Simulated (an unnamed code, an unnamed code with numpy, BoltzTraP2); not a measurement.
# NaYS2: polar coupling, polarons and model mobilities

Estimate the carrier mobilities of NaYS2 from masses, dielectric constants, phonons and deformation potentials.

Method: DFT LDA, scalar-relativistic, plane waves, PAW, in the unnamed code.

## Step 1: Starting point

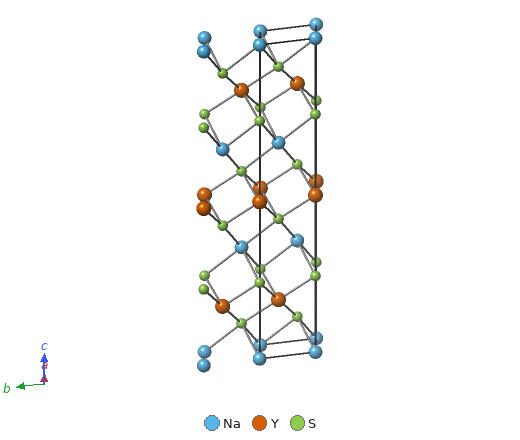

Start, viewed from a free direction; sodium blue, yttrium orange, sulfur green. 1×2×1 cells are drawn. This picture shows the conventional cell, with its axes. Bonds to atoms that aren't drawn are left out. Some periodic images of atoms are drawn too.

As a file:

```
Na Y S
1.0
     1.98020    1.14327    6.62233
    -1.98020    1.14327    6.62233
     0.00000   -2.28654    6.62233
Na Y S
1 1 2
Direct
  0.00000 0.00000 0.00000
  0.50000 0.50000 0.50000
  0.24260 0.24260 0.24260
  0.75740 0.75740 0.75740
```

## Step 2: Run at the given cell

The cell keeps its given size, so that the results do not carry the functional's error in volume. The ions relax in it.

File input.yaml:

```yaml
crystal:
  lattice:
    - [1.9802, 1.143269, 6.622333]
    - [-1.9802, 1.143269, 6.622333]
    - [0.0, -2.286538, 6.622333]
  atoms:
    - { symbol: Na, position: [1.0, 0.0, 0.0] }
    - { symbol: "Y", position: [0.5, 0.5, 0.5] }
    - { symbol: S, position: [0.2426, 0.2426, 0.2426] }
    - { symbol: S, position: [0.7574, 0.7574, 0.7574] }
kpoints:
  mp_grid: { grid: [9, 9, 9] }
hamiltonian:
  xc: lda
scf:
  occupations: { method: gaussian, width: 0.02 }
output:
  forces: true
  stress: true
  eigenvalues: true
  populations: true
  write_density: true
  write_potential: true
  elf: true
  volumetric_format: npy
relax:
  adjacent_minimum: "off"
  f_tol: 0.001
  max_steps: 60
```

On the command line:

```sh
$ dft run input.yaml --threads 2 --pin off --max-ram 5120MiB --backend cpu --events-out ev --progress --plain --runs-dir out
```

Numbers of over 12 decimals in the logs are rounded to 6 here.

The log of the run:

```text
[...]
atoms:
    - { symbol: Na, position: [1.0, -5.551115123125783e-17, 0.0] }
    - { symbol: Y, position: [0.5, 0.5, 0.5] }
    - { symbol: S, position: [0.241509, 0.241509, 0.241509] }
    - { symbol: S, position: [0.758491, 0.758491, 0.758491] }
--- Löwdin populations: 4 sites ---
  site symbol       q [e]
     0     Na      8.3410
     1      Y     10.3544
     2      S      6.5991
     3      S      6.5991
  spilling = 0.003322 (of n_electrons = 32.000000)
[key lines of the parts left out:]
SCF converged after 4 iterations
Free energy (F): -6958.869224 eV
Fermi energy:    6.528824 eV
P = ⅓ Tr σ = -2.6772 GPa (-26.772 kbar)
```

It took 17 s on 2 threads of Arm Neoverse V2, shared host; peak memory 0.44 GiB.

The steps of the relaxation:

| step | energy less that of the first step (eV) | largest force component (eV/Å) |
| --- | --- | --- |
| 1 | 0.0000 | 0.1772 |
| 2 | 0.0017 | 0.2142 |
| 3 | -0.0038 | 0.0046 |
| 4 | -0.0038 | 0.0000 |

Relaxation step 2 was tried and not accepted.

Forces are held to the 12 operations that the run works with; a distortion that breaks them can't arise in this run.

The atoms that moved most (Å):

```csv
atom,dx,dy,dz,length
S3,0.000,0.000,-0.022,0.022
S4,0.000,0.000,0.022,0.022
```

The relaxed structure:

```xyz
4
Lattice="1.9802 1.1433 6.6223 -1.9802 1.1433 6.6223 0.0000 -2.2865 6.6223" Properties=species:S:1:pos:R:3 pbc="T T T"
Na    1.9802    1.1433    6.6223
Y     0.0000    0.0000    9.9335
S     0.0000    0.0000    4.7981
S     0.0000    0.0000   15.0689
```

Numbers from this step:

```
free energy                         : -6958.8692 eV
pressure                            : -2.677 GPa
energy per atom                     : -1739.7173 eV
volume per atom                     : 22.49 Å³
VBM k                               : 0, 0, 0
CBM k                               : 0.1111, -0.4444, -0.4444
gap on the ground-state mesh        : 2.176 eV
direct gap on the ground-state mesh : 2.997 eV
```

The relaxation ends 1.0 meV an atom lower, with a largest force component of 3.6e-5 eV/Å.

## Step 3: Curvature at the band edges

The curvature is taken from levels at small steps around each extremum, in 13 directions and at two step lengths.

File input.yaml:

```yaml
crystal:
  lattice:
    - [1.9801999974, 1.1432690015, 6.622333]
    - [-1.9801999974, 1.1432690015, 6.622333]
    - [0.0, -2.286538003, 6.622333]
  atoms:
    - { symbol: Na, position: [1.0, 0.0, 0.0] }
    - { symbol: "Y", position: [0.5, 0.5, 0.5] }
    - { symbol: S, position: [0.2415094488, 0.2415094488, 0.2415094488] }
    - { symbol: S, position: [0.7584905512, 0.7584905512, 0.7584905512] }
kpoints:
  mp_grid: { grid: [9, 9, 9] }
hamiltonian:
  xc: lda
scf:
  occupations: { method: gaussian, width: 0.01 }
  n_extra_bands: 10
output:
  eigenvalues: true
  eigenstates:
    kpoints:
      - [3.465e-06, -0.499998018, -0.499998018]
      - [0.002524734, -0.502519287, -0.499998018]
      - [0.00145912, -0.498542363, -0.502909329]
      - [0.008435281, -0.491566202, -0.491566202]
      - [0.002815575, -0.500751521, -0.502056626]
      - [0.000756967, -0.502810128, -0.497939411]
      - [0.007748466, -0.49581863, -0.494035824]
      - [-0.004175923, -0.507743019, -0.505960213]
      [... 98 more points cut here ...]
checkpoint:
  read: start.run
  write: ck
  compress: false
  write_wavefunctions: false
  write_every: 100000
```

The log of the run:

```text
Warning: checkpoint.read: basis.fft_grid_basis: the saved state records [[1, -1, 0], [0, 1, 0], [0, -1, 1]]; without it this run's FFT boxes would lie on [[1, 0, -1], [0, 1, -1], [0, 0, 1]]; this run lays them on the saved basis, on which the saved density and orbitals are stored
[...]
Crystal: 4 atoms, lattice volume = 89.954 Å³
Basis set: ecut = 420 eV, 1763 PW (Γ), FFT grids on a1−a2, a2, −a2+a3
[...]
--- Band table (eV; the first three rows and the last of 85) ---
  k-point 0: bands = [... 12 lower, 3.7667, 5.2763, 5.4408, 5.4408, 8.8061, 8.8061, 9.2745, 9.3292, ... 6 higher]
  k-point 1: bands = [... 12 lower, 3.8062, 4.8831, 5.2833, 5.3355, 8.7268, 9.0692, 9.3581, 9.8453, ... 6 higher]
  k-point 2: bands = [... 12 lower, 3.8624, 3.8832, 4.9866, 5.1960, 8.4824, 9.6280, 9.6396, 10.3556, ... 6 higher]
  k-point 84: bands = [... 12 lower, 3.8594, 4.4824, 4.8638, 5.1843, 8.6579, 9.0937, 9.3704, 10.2904, ... 6 higher]
[key lines of the parts left out:]
SCF converged after 3 iterations
Free energy (F): -6958.869224 eV
Fermi energy:    6.528900 eV
```

Elapsed: 8.3 s, on 2 threads; peak memory 0.43 GiB.

Numbers from this step:

```
gap                             : 2.147 eV
least direct gap at the extrema : 2.974 eV
```

Principal masses from central differences at 0.008 and 0.03 1/Å; none where several bands meet, where no mass tensor could be fitted or where the gap at the point is too small for a parabola. Band extrema:

| band | point | k1 | k2 | k3 | valleys in the zone | degeneracy | E - E_VBM (eV) | direct gap there (eV) | m1 (m_e) | m2 (m_e) | m3 (m_e) | DOS mass of one valley (m_e) | conductivity mass (m_e) | non-parabolicity (1/eV) |
| --- | --- | --- | --- | --- | --- | --- | --- | --- | --- | --- | --- | --- | --- | --- |
| conduction | F | 0 | -0.5 | -0.5 | 3 | 1 | 2.147 | 2.974 | 0.335 | 0.481 | 2 | 0.686 | 0.539 | - |
| valence | Γ | 0 | 0 | 0 | 1 | 2 | 0 | 3.365 | - | - | - | - | - | - |

The refined gap is 2.147 eV, 29 meV under the value on the ground-state mesh, which misses an extremum.

## Step 4: Deformation potentials

Levels of different cells share no zero. Differences between bands need none; single edges are taken against a deep semicore band.

This step: DFT LDA, scalar-relativistic, plane waves, PAW (unnamed code with numpy post-processing).

This step gave:

- conduction volume potential: 5.39 eV, from the deepest semicore band
- valence volume potential: 2.596 eV, from the deepest semicore band
- longitudinal constants: 102.8, 102.8, 59.8 GPa, along x, y and z of the run's Cartesian frame, ions relaxed
- modulus for uniform scaling (Voigt): 42.2 GPa
- bulk modulus: 39.3 GPa
- volume deformation potential of the gap: 2.794 eV, dE_gap/dlnV
- pressure coefficient of the gap: -53 meV/GPa

Central differences at +-0.005; hydro per unit volume strain; mean over a degenerate set; potential at the nuclei: smooth potential under a Gaussian of 0.2 Å, mean over atoms; neither reference gives absolute potentials. Deformation, by row:

```
strain        band  point  kx (Å⁻¹)  ky (Å⁻¹)  kz (Å⁻¹)  dE/d(strain), from the electrostatic potential at the nuclei (eV)  the same from the deepest semicore band (eV)  lowest branch less the mean (eV)  highest branch less the mean (eV)
 hydro  conduction      F     0.793     0.458    -0.316                                                                  -                                          5.39                                 -                                  -
 hydro     valence      Γ         0         0         0                                                                  -                                         2.596                                 0                                  0
    xx  conduction      F     0.793     0.458    -0.316                                                                  -                                          4.81                                 -                                  -
    xx  conduction      F         0    -0.916    -0.316                                                                  -                                         5.762                                 -                                  -
    xx     valence      Γ         0         0         0                                                                  -                                         1.051                            -1.963                              1.963
    zz  conduction      F     0.793     0.458    -0.316                                                                  -                                         5.812                                 -                                  -
    zz     valence      Γ         0         0         0                                                                  -                                         5.646                                 0                                  0
```

One per cent more volume, by uniform scaling, moves the gap of 2.15 eV by +28 meV.

## Step 5: Linear response at Γ

Polar scattering is set by the two dielectric constants and the longitudinal optical modes, which linear response at the zone centre gives.

This step: DFT LDA, scalar-relativistic, plane waves, PAW (unnamed code).

input.yaml, the sections that differ from step 3:

```yaml
scf:
  occupations: { method: fixed }
output:
  eigenvalues: true
phonons:
  method: dfpt
  dielectric: true
  rigid_motions: translations
# crystal, kpoints, hamiltonian: as in step 3
# checkpoint: removed
```

The log of the run:

```text
[...]
Crystal: 4 atoms, lattice volume = 89.954 Å³
Basis set: ecut = 420 eV, 1763 PW (Γ), exchange–correlation on 96×96×96 points (8 copies of the dense FFT grid, shifted against one another)
Bands: 20, of which v1, the nominal top of the filled ones, is band 16 counted from 1 (15 counted from 0)
Symmetry: 12 space group operations
k-points: 205 of 729 (irreducible under 2 space group operations, time reversal used)
[...]
optical modes at Γ + LO–TO along q̂ = [1.0000, 0.0000, 0.0000]:
      ω (cm⁻¹)  modes    IR ((D/Å)²/amu)
[...]
optical modes at Γ + LO–TO along q̂ = [0.0000, 1.0000, 0.0000]:
      ω (cm⁻¹)  modes    IR ((D/Å)²/amu)
[...]
optical modes at Γ + LO–TO along q̂ = [0.0000, 0.0000, 1.0000]:
      ω (cm⁻¹)  modes    IR ((D/Å)²/amu)
[...]
208.89      1             1.5436
        209.28      2             0.0000
        264.14      1             0.0000
        310.47      1             6.8033
[key lines of the parts left out:]
SCF converged after 9 iterations
Free energy (F): -6958.869227 eV
Fermi energy:    5.440742 eV
```

The job ended after 5.1 min (2 threads; peak memory 1.8 GiB; 10 min of CPU time).

This step gave:

| Property | Result |
| --- | --- |
| point group | -3m |

ε∞:

```
5.88 0.00 0.00
0.00 5.88 0.00
0.00 0.00 4.44
```

ε₀ (ions relaxed, fixed cell):

```
16.54  0.00  0.00
 0.00 16.54  0.00
 0.00  0.00 10.23
```

Born charge (rows field, columns displacement) (e), principal values of the symmetric part by kind of site:

```
atom  atoms with these values    low  middle   high   mean
 Na1                        1   1.08    1.08   1.66   1.27
  Y2                        1   1.92    4.27   4.27   3.49
  S3                        2  -2.68   -2.68  -1.79  -2.38
```

In full for S3:

```
-2.68  0.00  0.00
 0.00 -2.68  0.00
 0.00  0.00 -1.79
```

No LO-TO term; unit eigenvectors of the mass-weighted matrix. Modes at Γ, with each element's share of the kinetic energy:

```
mode  frequency (cm⁻¹)  symmetry  Na %  Y %  S %
   1               0.0         -    13   51   36
   2               0.0         -    13   51   36
   3               0.0         -    13   51   36
   4             112.9        Eu    83   17    0
   5             112.9        Eu    83   17    0
   6             162.7       A2u    81    1   18
   7             190.8        Eu     4   33   63
   8             190.8        Eu     4   33   63
   9             209.3        Eg     0    0  100
  10             209.3        Eg     0    0  100
  11             262.6         -     6   48   46
  12             264.1         -     0    0  100
```

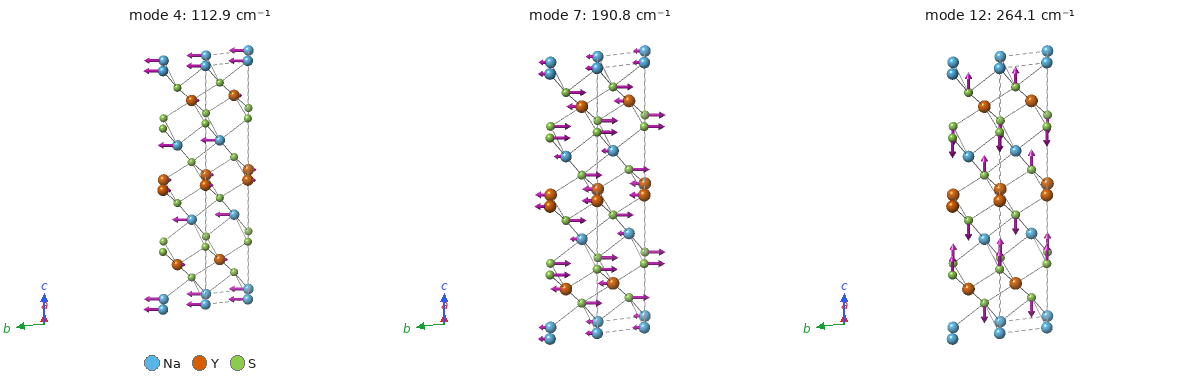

Displacement patterns of modes 4, 7 and 12 at Γ; arrows are exaggerated. Bonds to atoms that aren't drawn are left out. 1×2×1 conventional cells are drawn. Some periodic images of atoms are drawn too.

The ions raise the dielectric constant from 5.40 to 14.4, as means over the axes. At Γ itself the modes leave out the LO-TO term; with it the longitudinal polar modes lie above their transverse partners.

## Step 6: Models fed with these numbers

The masses and dielectric data now enter closed formulas: Feynman's polaron for polar coupling, and, with the potentials and the stiffness, relaxation times for acoustic, polar and impurity scattering.

This step: DFT LDA, scalar-relativistic, plane waves, PAW (unnamed code with numpy post-processing).

This step gave:

| Quantity | Value |
| --- | --- |
| electron hydrogenic level | 35.2 meV, effective-mass donor or acceptor, conductivity mass and static constant |
| electron bohr radius | 14.2 Å |
| Fröhlich estimate of the gap shift | -161.8 meV, zero-point, weak-coupling estimate |

Parabolic valleys; elastic rates added, polar scattering with in-scattering (Rode's ladder). Holes at 300 K, model:

```
n = N_ionised (cm^-3)  mobility (cm²/Vs)  |S| (uV/K)  conductivity (S/cm)  power factor (uW/cm K²)
              1.00e15               18.4        1137              0.00295                  0.00382
              1.00e16               18.4         939               0.0295                    0.026
              1.00e17               18.1         741                0.291                     0.16
              1.00e18                 17         547                 2.72                    0.816
              1.00e19               14.5         360                 23.2                        3
              1.00e20               12.5         183                  201                     6.74
```

Isotropic Froehlich model, one effective LO mode; binding, v, w, mass and radius near 0 K, while the mobility takes v and w at 300 K. Polarons, by row:

```csv
carrier,Froehlich alpha,alpha hw (meV),Feynman binding energy (meV),v,w,model mass v²/w² (band masses),radius (Å),Hellwarth mobility at 300 K (cm²/Vs)
electron,1.82,69,71,3.17,2.7,1.38,22.4,26.3
hole,2.45,92.8,96.5,3.27,2.6,1.59,14.2,8.85
```

300 K, model. Mobility, hole, mobility against carriers:

| carriers (cm^-3) | mobility, hole, mobility (cm²/Vs) |
| --- | --- |
| 1.0e15 | 18.4 |
| 1.0e16 | 18.4 |
| 1.0e17 | 18.1 |
| 1.0e18 | 17 |
| 1.0e19 | 14.5 |
| 1.0e20 | 12.5 |

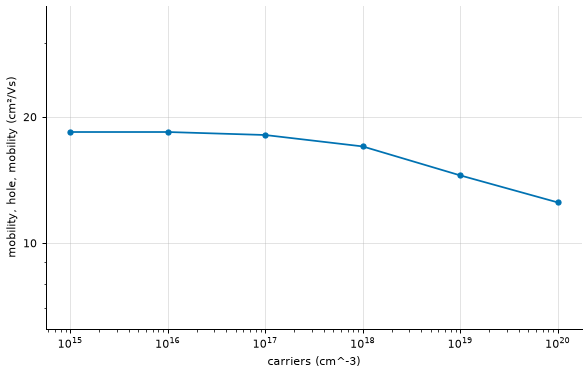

Mobility, hole, mobility against carriers.

Models at n = N_ionised = 1e16 cm^-3; no intervalley or optical deformation scattering. Table of electron mobility, Hellwarth polaron by temperature:

| temperature (K) | electron mobility, Hellwarth polaron (cm²/Vs) |
| --- | --- |
| 100 | 249 |
| 150 | 77.8 |
| 200 | 44.8 |
| 300 | 26.3 |
| 400 | 20.2 |
| 500 | 17.2 |
| 700 | 14 |

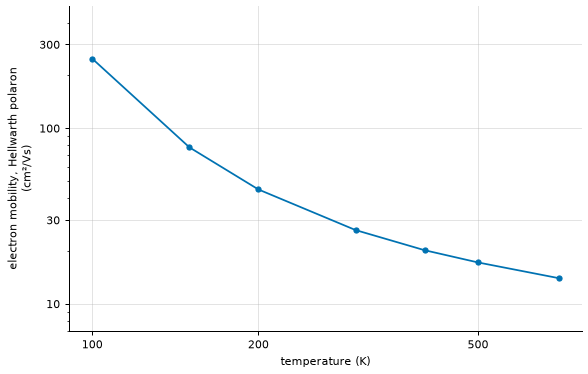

Electron mobility, Hellwarth polaron, plotted against temperature.

Models at n = N_ionised = 1e16 cm^-3; no intervalley or optical deformation scattering. Table of hole mobility by temperature; values in cm²/Vs:

```
temperature (K)  Hellwarth polaron  acoustic  polar optical  impurity  total
            100               82.7      2920            557     10800    412
            150               25.8      1590            111     17700    100
            200               14.9      1030           46.6     25400   43.9
            300               8.85       562           19.1     42400   18.4
            400               6.89       365           12.5     61400     12
            500               5.91       261           9.79     82000   9.39
            700                4.9       158           7.49     1.3e5   7.07
```

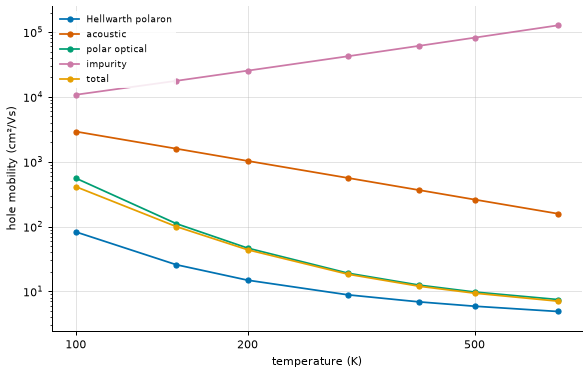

Hole mobility against temperature.

Formulas: α = (e²/4πε₀ħ)(1/ε∞ − 1/ε₀)√(m/2ħω) with the density-of-states mass of one valley; Feynman's variational v and w at temperature (Ōsaka), with Hellwarth's mobility on the conductivity mass; acoustic rate ∝ D² kT g(E)/C; Brooks–Herring impurities; elastic rates added at each energy, and the polar term solved with its in-scattering on Rode's ladder of energies E ± ħω; hydrogenic level 13.6 eV · m/ε₀² on the conductivity mass. The relaxation-time rows were computed again from the same inputs, since a first pass had left out the in-scattering and read low.

The models took:

| Item | Value |
| --- | --- |
| masses from | DFT LDA, scalar-relativistic, plane waves, PAW  |
| coupling from | DFT LDA, scalar-relativistic, plane waves, PAW  |
| ε∞ | 5.399  |
| ε static | 14.43  |
| LO energy | 37.92 meV, effective (Hellwarth-Biaggio B) |
| longitudinal modulus | 88.4 GPa |
| potential reference | deepest semicore band  |
| electron DOS mass | 0.686 m_e, one valley and band |
| electron conductivity mass | 0.539 m_e |
| electron valleys or bands | 3  |
| hole DOS mass | 1.24 m_e, one valley and band |
| hole conductivity mass | 1.03 m_e |
| hole valleys or bands | 2  |
| hole deformation potential | 2.6 eV (0.5 at least) |

## Step 7: What came out

```yaml
electron_polaron: α = 1.82, binding 71 meV, Hellwarth mobility (polar modes) 26.3 cm²/Vs at 300 K
hole_polaron: α = 2.45, binding 96.5 meV, Hellwarth mobility (polar modes) 8.85 cm²/Vs at 300 K
hole_mobility_model_300_k_1e17_cm_minus3: 18.1 cm²/Vs
electron_hydrogenic_level: 35.2 meV, effective-mass donor or acceptor, conductivity mass and static constant
electron_bohr_radius: 14.2 Å
froehlich_estimate_of_the_gap_shift: -161.8 meV, zero-point, weak-coupling estimate
```

In words: The relaxation-time mobilities include in-scattering, computed again from the inputs after a first pass without it. Both carriers couple with intermediate strength, and form large polarons of raised mass. No relaxation-time mobility is given for the electron: the model takes no shear part into its acoustic potential for this edge. The continuum model cannot tell whether a carrier traps itself on a few atoms, as holes do in many halides and oxides. Two models stand side by side: the polaron model dresses the carrier and counts polar modes alone, while the relaxation-time model keeps the bare mass and adds acoustic and impurity scattering, so their mobilities need not agree. Hellwarth's formula also reads low where kT is well under the phonon energy, by about 3kT/2ħω. For holes at 300 K and 1e16 cm⁻³ the polar optical scattering limits the model's mobility. The pressure coefficient in the table follows from the strain along each axis, since pressure strains this cell unevenly. The masses differ strongly by direction, which one averaged mobility hides. These are closed-form models on parabolic, isotropic bands, good for trends. They leave out intervalley, optical deformation and piezoelectric scattering, so where polar coupling is weak the mobilities can be several times too high, for holes up to ten times. Semilocal functionals usually give gaps that are too small, and light masses that are too light along with them. Spin–orbit coupling is left out, which can shift and split bands of the heavier elements. The cell is held at the given size, where this functional leaves a pressure of -2.7 GPa; gaps, masses and elastic constants belong to that cell. Below cubic symmetry pressure strains the axes unequally, so the pressure coefficient is built from the potentials along the axes and differs from −a/B.

[Launcher and loader lines and one remark on files are left out of these logs.]

[Logs are printed without paths, hosts, clocks, repeated set-up lines and the standing remarks that a program may print on its own settings, such as how far it seeks lower states.]

[Hosts, paths, dates, database ids (printed as entryN), source tags and the programs' standing remarks are cut or masked in the printed files.]
